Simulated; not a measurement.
# Charge state −1 of Ag_Mg in MgF2 (P4_2/mnm), part 2 of 2

How does the lattice of MgF2 (P4_2/mnm) respond to Ag_Mg at charge −1, and which states lie at the filling edge? The model is a cell of 72 host atoms with 1 Mg taken out and 1 Ag put in.

Plane-wave PAW DFT, PBEsol; relaxation and single points of a defect supercell at fixed charge in a uniform background.

So far: Starting point; Relaxing the atoms, PBEsol.

### 3. Single point

Level of this step: plane-wave PAW DFT, PBEsol; single point of a charged defect supercell on the structure relaxed with PBEsol; PAW set soft_1.

The relaxed structure is kept and the sampling changed to a 2×2×2 shifted mesh. This run also reports how far each state near the gap is spread.

The sampling is now a 2×2×2 shifted mesh.

Input file qm1.point/input.yaml:

```yaml
crystal:
  checkpoint: "../qm1.relax.run"
  host: checkpoint
total_charge: -1
basis:
  ecutwfc: 420
  xc_grid: 2
hamiltonian:
  xc: pbesol
  pseudopotentials: { kind: paw, paw: { folder: soft_1 }, xc_functional: pbe }
kpoints:
  mp_grid: { grid: [2, 2, 2], shift: [0.5, 0.5, 0.5] }
scf:
  occupations: { method: fermi_dirac, width: 0.01 }
  max_iter: 80
output:
  forces: true
  eigenvalues: true
  charged_corrections:
    epsilon: [2.03, 2.03, 2.06]
    static_epsilon: [5.73, 5.73, 4.84]
    defect_position: [0.5, 0.5, 0.666667]
  eigenstates: { localisation: true }
  populations: true
  band_densities: [{ bands: [v1, v1] }, { bands: [c1, c1] }]
  write_density: true
  write_potential: true
  volumetric_format: npy
  elf: true
checkpoint:
  read: "../qm1.relax.run"
  write: "../qm1.point.run"
  compress: false
  write_wavefunctions: false
  write_every: 100000
```

Command:

```sh
dft run input.yaml --threads 4 --pin off --max-ram 15073MiB --backend cpu --events-out ev --progress --plain --runs-dir out
```

Numbers of over 12 decimals in the logs are rounded to 6 here.

What it wrote:

```text
[...]
crystal.checkpoint: the structure is that of <dir>, a `relax` run, at its step 6: its result, under pbesol at a charge of -1 e; 72 atoms read, 0 with a starting moment; crystal.structure_sha256 for this input is
[...]
Crystal: 72 atoms, lattice volume = 791.292 Å³
Basis set: ecut = 420 eV, 15483 PW (Γ), exchange–correlation on 128×128×128 points (8 copies of the dense FFT grid, shifted against one another)
Bands: 365, of which v1, the nominal top of the filled ones, is band 293 counted from 1 (292 counted from 0)
Symmetry: 1 space group operations
[...]
k-points: 4 of 8 (time reversal used)
[...]
SCF iter   3: F=-90027.773805 eV  HF=-90027.773805 eV  |F-HF|=2.27e-8  |Δ(HF+E_count)|=   4.59e-7  Δρ=2.89e-6  dr2=4.20e-8  ethr=1.71e-11  ⟨swp⟩=11.0  Hψ=9436  notcnv=0
SCF 1 converged in 3 iterations: F = -90027.773805 eV  dr2 = 4.20e-8
[...]
SCF converged after 3 iterations
Free energy (F): -90027.773805 eV
[...]
Internal energy: -90027.773805 eV  (E = F + TS)
E sigma→0 (E₀):  -90027.773805 eV
Fermi energy:    7.901490 eV
[...]
--- Forces (eV/Å), atoms counted from 1 ---
  atom   1  Mg    -0.00035855    -0.00092013    -0.00058548
  atom   2  Mg     0.00000803     0.00006081     0.00584401
  [... 12 atoms left out ...]
  atom  15  F      0.00525254     0.00424449    -0.00050134
  [... 12 atoms left out ...]
  atom  28  F      0.00368301    -0.00351724     0.00052562
  [... 5 atoms left out ...]
  atom  34  F      0.00284035    -0.00411467    -0.00152078
  [... 13 atoms left out ...]
  atom  48  F     -0.00248100     0.00115988     0.00227192
  [... 4 atoms left out ...]
  atom  53  F     -0.00079230    -0.00125724    -0.00029706
  atom  54  F     -0.00228437     0.00258455    -0.00283634
  [... 1 atom left out ...]
  atom  56  Mg    -0.00010387    -0.00002846    -0.01242378
  [... 5 atoms left out ...]
  atom  62  Mg    -0.00037952    -0.00008921     0.01303770
  [... 5 atoms left out ...]
  atom  68  Ag    -0.00129830     0.00117964    -0.00115176
  [... 2 atoms left out ...]
  atom  71  F     -0.00242745    -0.00401089    -0.00210843
  [... 1 atom left out ...]
  max |Σ_I F_I| component: 2.70e-6 eV/Å
[...]
F Makov-Payne    = n/a  (the rows are of the electrons' constant alone; dft place-levels tells what screens the charge)
[...]
--- Band table (eV) ---
[...]
[... further k-points left out ...]
--- Löwdin populations: 72 sites ---
  site symbol       q [e]
     0     Mg      8.3465
     1     Mg      8.3462
  [... 12 atoms left out ...]
    14      F      7.7536
  [... 12 atoms left out ...]
    27      F      7.7655
  [... 5 atoms left out ...]
    33      F      7.7655
  [... 13 atoms left out ...]
    47      F      7.7648
  [... 4 atoms left out ...]
    52      F      7.7764
    53      F      7.7648
  [... 1 atom left out ...]
    55     Mg      8.3449
  [... 5 atoms left out ...]
    61     Mg      8.3449
  [... 5 atoms left out ...]
    67     Ag     18.3145
  [... 2 atoms left out ...]
    70      F      7.7536
  [... 1 atom left out ...]
  spilling = 0.004265 (of n_electrons = 586.000000)
--- Band densities, each state counted as filled ---
  window                                       electrons  max residual (eV)  cut levels
  bands: [v1, v1]                               2.000000             3.3e-9           0
  bands: [c1, c1]                               2.000000             2.5e-4           0
```

Wall time 86 s (4 threads of Arm Neoverse V1, shared host); peak memory 5 GiB; 5.6 min of CPU time.

Under PBEsol at a 2×2×2 shifted mesh the largest force component on this structure is 0.01 eV/Å.

From eigenstates.tsv, first k-point; energies on the run's zero. The participation number counts the atoms that a state is spread over, of 72; bands count from 0.

| spin | band | energy (eV) | occupation | participation | largest share on | share |
| --- | --- | --- | --- | --- | --- | --- |
| both | 287 | 2.458 | 2.00 | 14.8 | F28 | 0.13 |
| both | 288 | 4.768 | 2.00 | 1.2 | Ag68 | 0.91 |
| both | 289 | 4.908 | 2.00 | 1.3 | Ag68 | 0.87 |
| both | 290 | 4.963 | 2.00 | 1.3 | Ag68 | 0.87 |
| both | 291 | 5.785 | 2.00 | 1.6 | Ag68 | 0.77 |
| both | 292 | 6.099 | 2.00 | 1.7 | Ag68 | 0.76 |
| both | 293 | 9.707 | 0.00 | 43.4 | Ag68 | 0.09 |
| both | 294 | 10.688 | 0.00 | 26.9 | Ag68 | 0.15 |
| both | 295 | 11.086 | 0.00 | 54.6 | F53 | 0.03 |
| both | 296 | 11.191 | 0.00 | 59.1 | F3 | 0.03 |
| both | 297 | 11.800 | 0.00 | 43.3 | Ag68 | 0.07 |

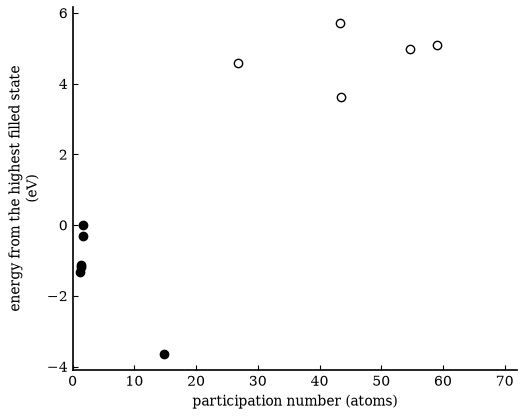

States next to the filling edge at the first k-point: energy against spread. Filled marks are occupied, open marks empty.

Under PBEsol at the first k-point of a 2×2×2 shifted mesh, the highest filled state is spread over 2 of 72 atoms, and the lowest empty one, 3.61 eV above it, is spread over 43 of 72 atoms.

Löwdin populations of the atoms near the centre, and their excess over far atoms of the same element, which can also hold differences between inequivalent host sites (the log counts sites from 0):

| atom | distance from the centre (Å) | electrons | excess |
| --- | --- | --- | --- |
| Ag68 | 0.01 | 18.315 | - |
| F15 | 2.21 | 7.754 | -0.025 |
| F71 | 2.21 | 7.754 | -0.025 |
| F28 | 2.34 | 7.765 | -0.013 |
| F48 | 2.34 | 7.765 | -0.013 |
| F34 | 2.35 | 7.765 | -0.013 |
| F54 | 2.35 | 7.765 | -0.013 |
| Mg56 | 3.08 | 8.345 | -0.002 |

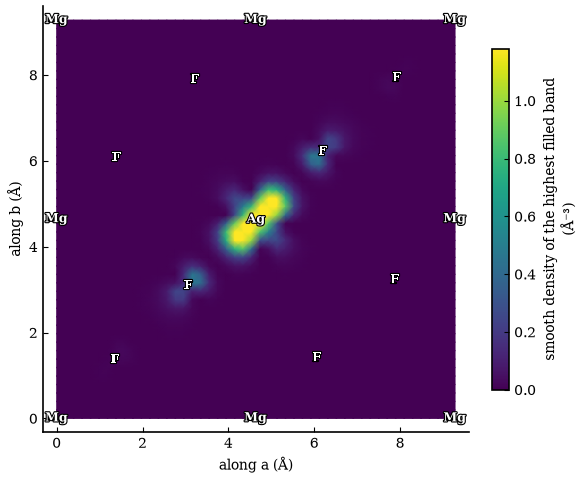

Smooth density of the highest filled band in the ab plane at fractional z = 0.667, through the centre, with atoms of Mg and F and Ag within 0.45 Å of it.

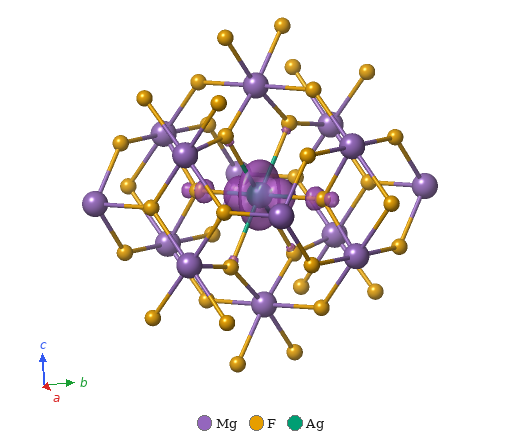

Surface of smooth density of the highest filled band = 0.15 Å⁻³, which holds about 70 % of the integral of its size. Atoms within 5.5 Å of the centre are drawn.

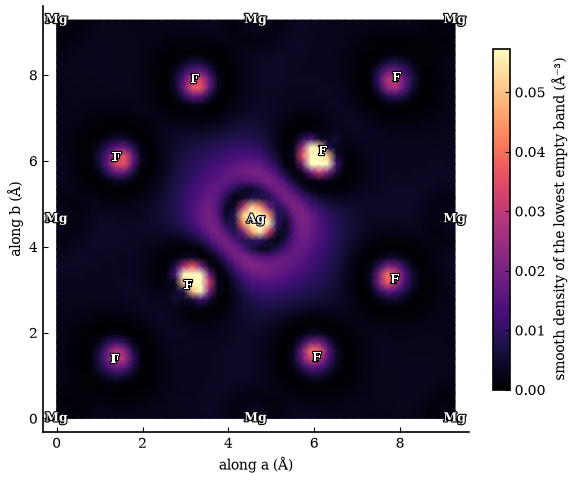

Smooth density of the lowest empty band in the ab plane at fractional z = 0.667, through the centre, with atoms of Mg and F and Ag within 0.45 Å of it.

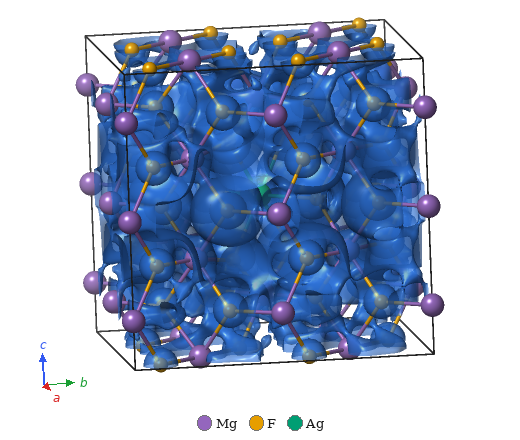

Surface of smooth density of the lowest empty band = 0.0021 Å⁻³, which holds about 70 % of the integral of its size.

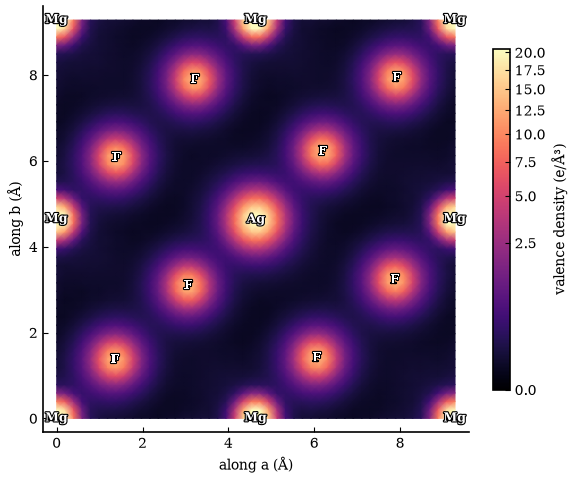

Valence density in the ab plane at fractional z = 0.667, through the centre, with atoms of Mg and F and Ag within 0.45 Å of it. It is the smooth field of the valence electrons, not physical close to the nuclei. The colour scale is stretched toward low values.

From the caveats of place-levels on the PBEsol run of this state at a 2×2×2 shifted mesh, each cut to its opening words:

- charge −1: its alignment with the host at atomic sites is doubtful: the mean over the far sites moves by +0.0571 eV from their farther parts to their nearer, more than [...]

### 4. Results

| Quantity | Value |
| --- | --- |
| charge | −1 |
| total moment | none, the run has no spin polarisation |
| energy gained in the first finished relaxation of this state as set up | 4.80 eV, from the randomly displaced start |
| largest displacement from the ideal sites | 0.36 Å |
| neighbours of Ag68 | F 2.21, F 2.21, F 2.34, F 2.34, F 2.35, F 2.35 Å |
| correction by place-levels, image charge and alignment (PBEsol) | 0.21 eV |
| move of Ag68 off its site | 0.02 Å |
| highest filled state at the first k-point | spread over 2 of 72 atoms |
| lowest empty state at the first k-point | 3.61 eV above it, spread over 43 of 72 atoms |

**Reading.** At charge −1 the cell relaxes by 4.80 eV from its start (a figure that depends in part on that start) in its first finished relaxation; after the last one (PBEsol) atoms stand up to 0.36 Å from the ideal sites; at the first k-point the highest filled state is spread over 2 of 72 atoms and the lowest empty one lies 3.61 eV above it. place-levels (PBEsol) holds charge −1 at 0 μB, and puts (0/−1) at 3.17 eV above the valence top, with a gap of 6.89 eV. The energy fell by 4.803 eV from the randomly displaced start; against the sites as typed, F54 ends farthest off, by 0.36 Å, once the mean shift is taken out. Against a neutral run at the same places, place-levels reads the difference in charge as narrow (1.13 Å where it is widest against the cell, wide from 1.61 Å); the carrier so read can be that of either run. Limits: PBEsol makes the gap too small and tends to spread out bound carriers; spin–orbit coupling, which can matter with heavy atoms, is left out.

[Logs are printed without paths, hosts, clocks, repeated set-up lines and the standing remarks that a program may print on its own settings, such as how far it seeks lower states.]

[Hosts, paths, dates, database ids (printed as entryN), source tags and the programs' standing remarks are cut or masked in the printed files.]

[A defect's name tells the site on which it was built; relaxed atoms can leave that site.]

[For some hosts the program warned that the k-mesh of the response run may be too coarse for force constants and the static dielectric constant; such warnings are not shown here.]
